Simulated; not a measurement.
**Run report: Al$_{12}$O, geometry relaxation (part 1 of 3)**

System: Al$_{12}$O (slab, 13 atoms in the cell).
Method: DFT LDA, scalar-relativistic, plane waves, PAW, no spin polarisation.

The structure derives from an entry of the Crystallography Open Database. The input holds or restrains some coordinates. Forces given for the steps count only the free coordinates. Figures and captions count atoms from 1; the log counts them from 0 in places.

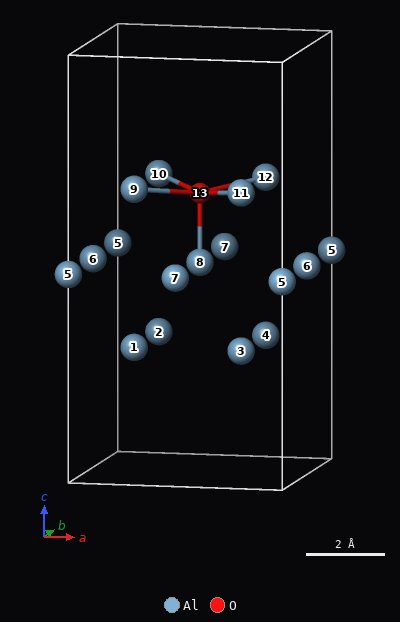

*The input geometry (ball-and-stick view of the cell of the calculation, with the vacuum cut short, seen slightly off an axis; atoms are numbered from 1 in the order of the input). An atom can appear more than once, as a periodic image.*

## Input
```yaml
crystal:
  lattice:
    - [5.6336864732, 0.0, 0.0]
    - [0.0, 5.6336864732, 0.0]
    - [0.0, 0.0, 19.6042971194]
  atoms:
    - { symbol: Al, position: [0.25, 0.25, 0.2040368994] }
    - { symbol: Al, position: [0.25, 0.75, 0.2040368994] }
    - { symbol: Al, position: [0.75, 0.25, 0.2040368994] }
    - { symbol: Al, position: [0.75, 0.75, 0.2040368994] }
    - { symbol: Al, position: [0.0, 0.0, 0.3086956408] }
    - { symbol: Al, position: [0.0, 0.5, 0.3086956408] }
    - { symbol: Al, position: [0.5, 0.0, 0.3086956408] }
    - { symbol: Al, position: [0.5, 0.5, 0.3086956408] }
    - { symbol: Al, position: [0.25, 0.25, 0.4133939141] }
    - { symbol: Al, position: [0.25, 0.75, 0.4133939141] }
    - { symbol: Al, position: [0.75, 0.25, 0.4133939141] }
    - { symbol: Al, position: [0.75, 0.75, 0.4133939141] }
    - { symbol: O, position: [0.5, 0.5, 0.4003207758] }
basis:
  ecutwfc: 420
kpoints:
  mp_grid: { grid: [5, 5, 1] }
hamiltonian:
  xc: lda
scf:
  occupations: { method: gaussian, width: 0.1 }
output:
  forces: true
  eigenvalues: true
relax:
  adjacent_minimum: "off"
  f_tol: 0.025
  max_steps: 16
  constraints:
    - { sites: [0, 1, 2, 3, 4, 5, 6, 7, 8, 9, 10, 11] }
    - { sites: [12], fix: xy }
efield:
  axis: 3
  dipole_correction: true
  ramp_width: 0.04
```

Run on 4 threads of AMD EPYC (Zen 5), 32 GiB of memory available, shared host.

Launched with:
```bash
dft run input.yaml --threads 4 --pin off --max-ram 12288MiB --backend cpu --events-out ev --progress --plain --runs-dir out
```

## Output
```
Engine: dft, x86_64-unknown-linux-gnu
Pseudopotentials: kind: paw
Pseudopotential: Al, paw, valence charge 3, recommended cutoff 420 eV (normal), Al.paw
Pseudopotential: O, paw, valence charge 6, recommended cutoff 420 eV (normal), O.paw
Functional definition: SPW92
  exchange = slater_x
  correlation = pw_c
Crystal: 13 atoms, lattice volume = 622.209 Å³
Basis set: ecut = 420 eV, 12149 PW (Γ)
Bands: 34, of which v1, the nominal top of the filled ones, is band 21 counted from 1 (20 counted from 0)
Symmetry: 8 space group operations
Space group: P4mm (ITA 99), of the structure as read, at distance tolerance 8.5e-5 Å
k-points: 6 of 25
Non-local potential: Al, projectors of the file, l = 0: 2, l = 1: 2, l = 2: 1
Non-local potential: O, projectors of the file, l = 0: 2, l = 1: 2, l = 2: 1
PAW form: soft (Blöchl's): semilocal exchange-correlation on the pseudo side does not see the compensation charge
PAW frozen core: Al, regenerated for the run's functional, and the local potential with it (the file was generated under x = pbe(κ = 0.804, μ = 0.2195149727645171), c = pbe(β = 0.06672455060314922))
PAW frozen core: O, regenerated for the run's functional, and the local potential with it (the file was generated under x = pbe(κ = 0.804, μ = 0.2195149727645171), c = pbe(β = 0.06672455060314922))
PAW one-centre angular grid: Al, 110 points (default); XC on 64 Gauss nodes
PAW one-centre angular grid: O, 110 points (default); XC on 64 Gauss nodes
Initial density: superposition of atomic densities (neutral atoms: chi_scale 0, normalization atom), corrected by the library's trained network
Initial wavefunctions: pseudopotential atomic-orbital guess
Functional: x = slater, c = lda
SCF iter   1: F=—  HF=-6705.325290 eV  |F-HF|=—  |Δ(HF+E_count)|=         —  Δρ=3.30e-3  dr2=2.82e-1  ethr=1.77e-3  p=-0.071 e·Å  D=-2.05e-2 V/Å  ΔV_dip=0.40 eV  dr2_dipole=1.86e-3  V_vac-E_F(+/−)=4.75/4.34 eV  ⟨swp⟩=14.0  Hψ=1404  notcnv=0
efield: sawtooth ramp at fractional position 0.7887 (placed from the atoms, in the widest stretch of the axis that holds none; the zero of the levels goes with the place), width 0.0400; the density the first Hamiltonian is built on has a dipole p = -0.071 e·Å; the dipole correction subtracts the counter field D = -2.05e-2 V/Å, which shifts the + side's vacuum level by +0.40 eV against the − side's; the planar-averaged density in the ramp window peaks in size at 9.3e-6 e/Å³
preconditioner: auto → LDOS  [metal: Δε(μ)=0.065 eV  Ē_g=6.609 eV  σ=0.100 eV  W_gap=0.35  n_scr=66 (ndim 8)  ℏωp=9.4 eV  f_vac=0.536  D(μ)=7.21/eV (n_scr^D=28)  β→1.0]
SCF iter   2: F=—  HF=-6705.277868 eV  |F-HF|=—  |Δ(HF+E_count)|=   4.74e-2  Δρ=1.38e-3  dr2=1.83e-2  ethr=6.72e-4  p=-0.004 e·Å  D=-1.03e-3 V/Å  ΔV_dip=0.02 eV  dr2_dipole=1.56e-5  V_vac-E_F(+/−)=4.47/4.45 eV  ⟨swp⟩=2.8  Hψ=397  notcnv=0  defer=31
SCF iter   3: F=—  HF=-6705.276745 eV  |F-HF|=—  |Δ(HF+E_count)|=   1.12e-3  Δρ=4.16e-4  dr2=4.62e-3  ethr=4.36e-5  p=-0.000 e·Å  D=-1.36e-4 V/Å  ΔV_dip=0.00 eV  dr2_dipole=2.85e-5  V_vac-E_F(+/−)=4.46/4.46 eV  ⟨swp⟩=2.0  Hψ=282  notcnv=0  defer=31
SCF iter   4: F=—  HF=-6705.276239 eV  |F-HF|=—  |Δ(HF+E_count)|=   5.06e-4  Δρ=1.47e-4  dr2=5.08e-4  ethr=1.10e-5  p=0.005 e·Å  D=1.51e-3 V/Å  ΔV_dip=-0.03 eV  dr2_dipole=2.21e-5  V_vac-E_F(+/−)=4.43/4.46 eV  ⟨swp⟩=2.2  Hψ=317  notcnv=0  defer=24
SCF iter   5: F=—  HF=-6705.276186 eV  |F-HF|=—  |Δ(HF+E_count)|=   5.29e-5  Δρ=3.62e-5  dr2=2.39e-5  ethr=1.21e-6  p=0.008 e·Å  D=2.36e-3 V/Å  ΔV_dip=-0.05 eV  dr2_dipole=1.27e-6  V_vac-E_F(+/−)=4.41/4.46 eV  ⟨swp⟩=2.5  Hψ=320  notcnv=0  defer=24
SCF iter   6: F=-6705.276182 eV  HF=-6705.276184 eV  |F-HF|=2.10e-6  |Δ(HF+E_count)|=   1.35e-6  Δρ=1.04e-5  dr2=3.00e-6  ethr=3.72e-8  p=0.009 e·Å  D=2.64e-3 V/Å  ΔV_dip=-0.05 eV  dr2_dipole=8.89e-7  V_vac-E_F(+/−)=4.40/4.46 eV  ⟨swp⟩=18.3  Hψ=1337  notcnv=0
SCF 1 converged in 6 iterations: F = -6705.276182 eV  dr2 = 3.00e-6
  greatest PAW one-centre occupation: 0.877 electrons in one spin orbital (limit 2), on the O atom at site 12 (counted from 0), in its partial waves of l = 0
relax step   1: F+E_penalty+E_count = -6705.27618225 eV  Δ(F+E_penalty+E_count) = +0.000e0 eV  max|allowed force component| = 1.700e0 eV/Å  Δτ_max = 0.0000 Å  (6 SCF iters, dr2 threshold 1.56e-5 eV, accepted)
Initial density: handed on by an earlier stage of this run
Initial wavefunctions: those handed on with the density
iter 1 solved again at ethr=1.22e-5 eV; its pass at ethr=3.10e-3 eV (dr2=5.14e-3 eV) is discarded
SCF iter   1: F=—  HF=-6705.327362 eV  |F-HF|=—  |Δ(HF+E_count)|=         —  Δρ=9.37e-4  dr2=5.34e-3  ethr=1.22e-5  p=0.009 e·Å  D=2.64e-3 V/Å  ΔV_dip=-0.05 eV  dr2_dipole=5.36e-5  V_vac-E_F(+/−)=4.39/4.44 eV  ⟨swp⟩=2.3  Hψ=676  notcnv=0  defer=28
efield: sawtooth ramp at fractional position 0.7887 (handed on by an earlier solve), width 0.0400; the density the first Hamiltonian is built on has a dipole p = 0.009 e·Å; the dipole correction subtracts the counter field D = 2.64e-3 V/Å, which shifts the + side's vacuum level by -0.05 eV against the − side's; the planar-averaged density in the ramp window peaks in size at 1.0e-6 e/Å³
preconditioner: auto → LDOS  [metal: Δε(μ)=0.076 eV  Ē_g=6.586 eV  σ=0.100 eV  W_gap=0.40  n_scr=66 (ndim 8)  ℏωp=9.4 eV  f_vac=0.533  D(μ)=8.24/eV (n_scr^D=36)  β→1.0]
SCF iter   2: F=—  HF=-6705.325697 eV  |F-HF|=—  |Δ(HF+E_count)|=   1.67e-3  Δρ=4.70e-4  dr2=1.62e-3  ethr=1.22e-5  p=0.011 e·Å  D=3.19e-3 V/Å  ΔV_dip=-0.06 eV  dr2_dipole=2.14e-4  V_vac-E_F(+/−)=4.39/4.45 eV  ⟨swp⟩=2.2  Hψ=293  notcnv=0  defer=28
SCF iter   3: F=—  HF=-6705.325247 eV  |F-HF|=—  |Δ(HF+E_count)|=   4.50e-4  Δρ=7.80e-5  dr2=1.17e-4  ethr=3.87e-6  p=0.012 e·Å  D=3.44e-3 V/Å  ΔV_dip=-0.07 eV  dr2_dipole=3.62e-5  V_vac-E_F(+/−)=4.38/4.45 eV  ⟨swp⟩=2.2  Hψ=299  notcnv=0  defer=28
SCF iter   4: F=-6705.325230 eV  HF=-6705.325248 eV  |F-HF|=1.83e-5  |Δ(HF+E_count)|=   5.78e-7  Δρ=3.12e-5  dr2=1.81e-5  ethr=2.38e-7  p=0.012 e·Å  D=3.63e-3 V/Å  ΔV_dip=-0.07 eV  dr2_dipole=5.15e-6  V_vac-E_F(+/−)=4.38/4.45 eV  ⟨swp⟩=14.2  Hψ=1292  notcnv=0
SCF 2 converged in 4 iterations: F = -6705.325230 eV  dr2 = 1.81e-5
relax step   2: F+E_penalty+E_count = -6705.32522951 eV  Δ(F+E_penalty+E_count) = -4.905e-2 eV  max|allowed force component| = 1.390e0 eV/Å  Δτ_max = 0.0319 Å  (4 SCF iters, dr2 threshold 1.00e-4 eV, accepted)
SCF iter   1: F=—  HF=-6705.503171 eV  |F-HF|=—  |Δ(HF+E_count)|=         —  Δρ=3.77e-3  dr2=8.61e-2  ethr=2.74e-3  p=0.012 e·Å  D=3.63e-3 V/Å  ΔV_dip=-0.07 eV  dr2_dipole=4.29e-4  V_vac-E_F(+/−)=4.35/4.42 eV  ⟨swp⟩=3.8  Hψ=512  notcnv=0  defer=34
efield: sawtooth ramp at fractional position 0.7887 (handed on by an earlier solve), width 0.0400; the density the first Hamiltonian is built on has a dipole p = 0.012 e·Å; the dipole correction subtracts the counter field D = 3.63e-3 V/Å, which shifts the + side's vacuum level by -0.07 eV against the − side's; the planar-averaged density in the ramp window peaks in size at 3.1e-7 e/Å³
preconditioner: auto → LDOS  [insulator: Δε(μ)=0.098 eV  Ē_g=6.574 eV  σ=0.100 eV  W_gap=0.51  n_scr=66 (ndim 8)  ℏωp=9.4 eV  f_vac=0.533  D(μ)=9.36/eV (n_scr^D=50)  ε∞_Penn≈3.1  β→1.0]
SCF iter   2: F=—  HF=-6705.474806 eV  |F-HF|=—  |Δ(HF+E_count)|=   2.84e-2  Δρ=2.05e-3  dr2=2.82e-2  ethr=2.05e-4  p=0.019 e·Å  D=5.53e-3 V/Å  ΔV_dip=-0.11 eV  dr2_dipole=2.16e-3  V_vac-E_F(+/−)=4.33/4.44 eV  ⟨swp⟩=3.0  Hψ=429  notcnv=0  defer=34
SCF iter   3: F=—  HF=-6705.465621 eV  |F-HF|=—  |Δ(HF+E_count)|=   9.19e-3  Δρ=3.21e-4  dr2=1.07e-3  ethr=6.70e-5  p=0.023 e·Å  D=6.75e-3 V/Å  ΔV_dip=-0.13 eV  dr2_dipole=2.30e-4  V_vac-E_F(+/−)=4.31/4.44 eV  ⟨swp⟩=2.0  Hψ=291  notcnv=0  defer=34
SCF iter   4: F=—  HF=-6705.465495 eV  |F-HF|=—  |Δ(HF+E_count)|=   1.26e-4  Δρ=1.11e-4  dr2=2.68e-4  ethr=2.55e-6  p=0.026 e·Å  D=7.46e-3 V/Å  ΔV_dip=-0.15 eV  dr2_dipole=8.42e-5  V_vac-E_F(+/−)=4.30/4.45 eV  ⟨swp⟩=2.7  Hψ=342  notcnv=0  defer=34
SCF iter   5: F=-6705.465423 eV  HF=-6705.465472 eV  |F-HF|=4.95e-5  |Δ(HF+E_count)|=   2.31e-5  Δρ=3.76e-5  dr2=4.15e-5  ethr=2.38e-7  p=0.028 e·Å  D=8.07e-3 V/Å  ΔV_dip=-0.16 eV  dr2_dipole=1.55e-5  V_vac-E_F(+/−)=4.30/4.45 eV  ⟨swp⟩=17.2  Hψ=1413  notcnv=0
SCF 3 converged in 5 iterations: F = -6705.465423 eV  dr2 = 4.15e-5
  greatest PAW one-centre occupation: 0.876 electrons in one spin orbital (limit 2), on the O atom at site 12 (counted from 0), in its partial waves of l = 0
relax step   3: F+E_penalty+E_count = -6705.46542253 eV  Δ(F+E_penalty+E_count) = -1.402e-1 eV  max|allowed force component| = 6.742e-1 eV/Å  Δτ_max = 0.1478 Å  (5 SCF iters, dr2 threshold 1.00e-4 eV, accepted)
SCF iter   1: F=—  HF=-6705.630834 eV  |F-HF|=—  |Δ(HF+E_count)|=         —  Δρ=4.34e-3  dr2=1.20e-1  ethr=3.06e-3  p=0.028 e·Å  D=8.07e-3 V/Å  ΔV_dip=-0.16 eV  dr2_dipole=6.33e-5  V_vac-E_F(+/−)=4.29/4.45 eV  ⟨swp⟩=3.8  Hψ=540  notcnv=0  defer=34
efield: sawtooth ramp at fractional position 0.7887 (handed on by an earlier solve), width 0.0400; the density the first Hamiltonian is built on has a dipole p = 0.028 e·Å; the dipole correction subtracts the counter field D = 8.07e-3 V/Å, which shifts the + side's vacuum level by -0.16 eV against the − side's; the planar-averaged density in the ramp window peaks in size at 4.3e-7 e/Å³
preconditioner: auto → LDOS  [metal: Δε(μ)=0.034 eV  Ē_g=6.550 eV  σ=0.100 eV  W_gap=0.19  n_scr=66 (ndim 8)  ℏωp=9.4 eV  f_vac=0.533  D(μ)=8.21/eV (n_scr^D=36)  β→1.0]
SCF iter   2: F=—  HF=-6705.592454 eV  |F-HF|=—  |Δ(HF+E_count)|=   3.84e-2  Δρ=2.31e-3  dr2=3.54e-2  ethr=2.86e-4  p=0.034 e·Å  D=9.95e-3 V/Å  ΔV_dip=-0.20 eV  dr2_dipole=1.04e-3  V_vac-E_F(+/−)=4.27/4.46 eV  ⟨swp⟩=2.8  Hψ=455  notcnv=0  defer=35
SCF iter   3: F=—  HF=-6705.581407 eV  |F-HF|=—  |Δ(HF+E_count)|=   1.10e-2  Δρ=6.24e-4  dr2=3.36e-3  ethr=8.43e-5  p=0.041 e·Å  D=1.18e-2 V/Å  ΔV_dip=-0.23 eV  dr2_dipole=1.69e-6  V_vac-E_F(+/−)=4.24/4.47 eV  ⟨swp⟩=2.0  Hψ=298  notcnv=0  defer=35
SCF iter   4: F=—  HF=-6705.580806 eV  |F-HF|=—  |Δ(HF+E_count)|=   6.01e-4  Δρ=1.79e-4  dr2=4.32e-4  ethr=7.99e-6  p=0.043 e·Å  D=1.24e-2 V/Å  ΔV_dip=-0.24 eV  dr2_dipole=5.70e-6  V_vac-E_F(+/−)=4.23/4.47 eV  ⟨swp⟩=2.2  Hψ=293  notcnv=0  defer=35
SCF iter   5: F=-6705.580729 eV  HF=-6705.580744 eV  |F-HF|=1.49e-5  |Δ(HF+E_count)|=   6.15e-5  Δρ=4.77e-5  dr2=2.53e-5  ethr=2.38e-7  p=0.044 e·Å  D=1.29e-2 V/Å  ΔV_dip=-0.25 eV  dr2_dipole=4.49e-7  V_vac-E_F(+/−)=4.22/4.47 eV  ⟨swp⟩=19.5  Hψ=1564  notcnv=0
SCF 4 converged in 5 iterations: F = -6705.580729 eV  dr2 = 2.53e-5
  greatest PAW one-centre occupation: 0.874 electrons in one spin orbital (limit 2), on the O atom at site 12 (counted from 0), in its partial waves of l = 0
relax step   4: F+E_penalty+E_count = -6705.58072932 eV  Δ(F+E_penalty+E_count) = -1.153e-1 eV  max|allowed force component| = 6.824e-1 eV/Å  Δτ_max = 0.1805 Å  (5 SCF iters, dr2 threshold 1.00e-4 eV, accepted)
iter 1 solved again at ethr=3.98e-4 eV; its pass at ethr=3.10e-3 eV (dr2=1.67e-1 eV) is discarded
```

The LDA relaxation behind this (13 atoms in its input) needed 9.4 s of wall time on 4 threads of AMD EPYC 9R45 (Zen 5). The machine was shared, and the program was a development build.
